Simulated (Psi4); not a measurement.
# PH3 (phosphine): wB97X/aug-cc-pVTZ

What is the energy change on altering one bond length of PH3 (phosphine) at wB97X/aug-cc-pVTZ? 

The results are computed with Psi4 1.11.

1 further run of the same task is left out (it didn't finish).

**Measured values to compare with.**

From NIST CCCBDB, for the gas: dipole moment 0.58 D.

How close the calculation comes is told below.

## 1. The molecule

The species is PH3 (4 atoms), meant as a singlet with charge 0. SMILES: `P`. The coordinates come from a PBE0-D4/def2-TZVP relaxation.

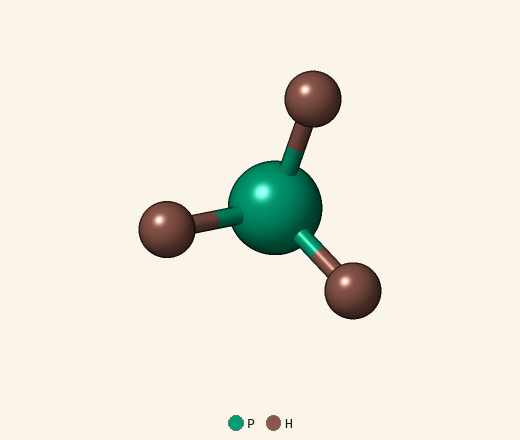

The structure, seen from a chosen angle (phosphorus teal, hydrogen brown).

## 2. A single-point energy at wB97X/aug-cc-pVTZ

File h3p_ase.py:

```python
import numpy as np
from ase.calculators.psi4 import Psi4
from ase import Atoms

a = Atoms(['P', 'H', 'H', 'H'], positions=[
    [0.346000, -0.326500, -0.332800],
    [0.630900, -0.034000, 1.027000],
    [-1.005500, -0.663000, -0.057200],
    [0.028700, 1.023500, -0.636900],
])
calc = Psi4(atoms=a, method='wb97x', basis='aug-cc-pVTZ', memory='1600MB', num_threads=1, charge=0, multiplicity=1, label='h3p')
calc.psi4.set_options({'puream': True, 'e_convergence': 1e-09, 'd_convergence': 1e-08, 'scf_type': 'pk', 'dft_radial_points': 99, 'dft_spherical_points': 590})
a.calc = calc

print(f'energy: {a.get_potential_energy():.6f} eV')
```

Command:

```
$ python h3p_ase.py
```

h3p.dat:

```text
[...]
  Running in c1 symmetry.
[...]
  Nuclear repulsion =   17.542621841641523
[...]
  Multiplicity = 1
[...]
  Nalpha       = 9
  Nbeta        = 9
[...]
    Number of basis functions: 119
[...]
   @RKS iter   1:  -343.11422660716505   -3.31819e-01   2.20896e-03 ADIIS/DIIS
[...]
   @RKS iter   9:  -343.14868911945842   -1.99520e-11   5.34888e-09 DIIS
[...]
    Orbital Energies [Eh]
    ---------------------
    Doubly Occupied:
       1A    -77.077191     2A     -6.649885     3A     -4.809869
       4A     -4.809869     5A     -4.805147     6A     -0.773636
       7A     -0.487686     8A     -0.487651     9A     -0.377182
[...]
  @RKS Final Energy:  -343.14868911945842
   => Energetics <=
    Nuclear Repulsion Energy =             17.5426218416415232
    One-Electron Energy =                -508.5097421059488170
    Two-Electron Energy =                 166.0049158541900169
    DFT Exchange-Correlation Energy =     -18.1864847093411441
    Empirical Dispersion Energy =           0.0000000000000000
    VV10 Nonlocal Energy =                  0.0000000000000000
    Total Energy =                       -343.1486891194584246
[...]
 Multipole Moments:
 ------------------------------------------------------------------------------------
     Multipole            Electronic (a.u.)      Nuclear  (a.u.)        Total (a.u.)
 ------------------------------------------------------------------------------------
 L = 1.  Multiply by 2.5417464519 to convert [e a0] to [Debye]
 Dipole X            :          1.0564333           -1.2197313           -0.1632980
 Dipole Y            :         -0.9969360            1.1510724            0.1541364
 Dipole Z            :         -1.0163520            1.1733711            0.1570191
 Magnitude           :                                                    0.2740059
[...]
```

The script printed:

```text
energy: -9337.551443 eV
```

It took 27 s on 1 thread of Intel Xeon Platinum 8259CL at 2.50GHz (Skylake/Cascade Lake), shared host; peak memory 1.1 GiB.

## 3. The distorted shape: energy and gradient at wB97X/aug-cc-pVTZ

File input.in:

```
memory 1600 mb

molecule {
  0 1
  P
  H 1 r2
  H 1 r3 2 a3
  H 1 r4 3 a4 2 d4

  r2 = 1.419782
  r3 = 1.419768
  a3 = 93.0914
  r4 = 2.1296
  a4 = 93.10705
  d4 = -93.27821
  symmetry c1
  no_reorient
  no_com
}

set globals {
  puream true
  e_convergence 1e-09
  d_convergence 1e-08
  scf_type pk
  dft_radial_points 99
  dft_spherical_points 590
}

E, wfn = gradient('wb97x/aug-cc-pVTZ', return_wfn=True)
oeprop(wfn, 'QUADRUPOLE', 'LOWDIN_CHARGES', 'DIPOLE')
print_variables()
```

Command:

```
$ psi4 -i input.in -o input.out -n 1
```

input.out:

```text
[...]
  Running in c1 symmetry.
[...]
  Nuclear repulsion =   15.569133628026318
[...]
  Multiplicity = 1
[...]
  Nalpha       = 9
  Nbeta        = 9
[...]
    Number of basis functions: 119
[...]
   @RKS iter   1:  -343.01317653345961   -4.48633e-01   2.37767e-03 ADIIS/DIIS
[...]
   @RKS iter  10:  -343.06893231989193   -7.03722e-11   8.05802e-09 DIIS
[...]
    Orbital Energies [Eh]
    ---------------------
    Doubly Occupied:
       1A    -77.117877     2A     -6.684031     3A     -4.845867
       4A     -4.843077     5A     -4.839166     6A     -0.761071
       7A     -0.499129     8A     -0.426388     9A     -0.373503
[...]
  @RKS Final Energy:  -343.06893231989193
   => Energetics <=
    Nuclear Repulsion Energy =             15.5691336280263180
    One-Electron Energy =                -504.2395253873677916
    Two-Electron Energy =                 163.6916478183550510
    DFT Exchange-Correlation Energy =     -18.0901883789054949
    Empirical Dispersion Energy =           0.0000000000000000
    VV10 Nonlocal Energy =                  0.0000000000000000
    Total Energy =                       -343.0689323198919283
[...]
  -Total Gradient:
     Atom            X                  Y                   Z
    ------   -----------------  -----------------  -----------------
       1       -0.067004390518     0.004684148618     0.004421408609
       2       -0.002162358411    -0.000310000790     0.001141786266
       3       -0.002166960735     0.001117191991    -0.000370736252
       4        0.071328355357    -0.005540932427    -0.005239412539
[...]
 Multipole Moments:
 ------------------------------------------------------------------------------------
     Multipole            Electronic (a.u.)      Nuclear  (a.u.)        Total (a.u.)
 ------------------------------------------------------------------------------------
 L = 1.  Multiply by 2.5417464519 to convert [e a0] to [Debye]
 Dipole X            :         -2.0981738            1.8711447           -0.2270291
 Dipole Y            :         -0.9374742            1.1421566            0.2046825
 Dipole Z            :         -0.8884458            1.0823399            0.1938941
 Magnitude           :                                                    0.3619835
 L = 2.  Multiply by 1.3450342976 to convert [e a0^2] to [Debye ang]
 Quadrupole XX       :        -27.6988175           15.3954338          -12.3033837
 Quadrupole XY       :          0.9280510           -1.3506181           -0.4225671
[...]
```

Wall time 59 s (1 thread of Intel Xeon Platinum 8259CL at 2.50GHz (Skylake/Cascade Lake), shared host); peak memory 1.1 GiB.

## 4. Results

At wB97X/aug-cc-pVTZ:

```
                                                         quantity          value
                                        first shape: total energy  -343.14869 Eh
                                       first shape: dipole moment         0.70 D
                                         first shape: HOMO energy      -10.26 eV
                                         first shape: LUMO energy        0.96 eV
                                       first shape: HOMO–LUMO gap       11.22 eV
                                    distorted shape: total energy  -343.06893 Eh
                                   distorted shape: dipole moment         0.92 D
                                     distorted shape: HOMO energy      -10.16 eV
                                     distorted shape: LUMO energy       -0.31 eV
                                   distorted shape: HOMO–LUMO gap        9.86 eV
                        distorted shape: largest force on an atom     3.689 eV/Å
energy change with the P1–H4 bond stretched from 1.420 to 2.130 Å       2.170 eV
```

With the P1–H4 bond stretched from 1.420 to 2.130 Å the energy rises by 2.17 eV (50 kcal/mol). The first shape isn't relaxed at this level, so the change isn't measured from a minimum. Experiment gives 0.58 D for the dipole moment (NIST CCCBDB), so the computed value is 0.12 D (20 %) too high.
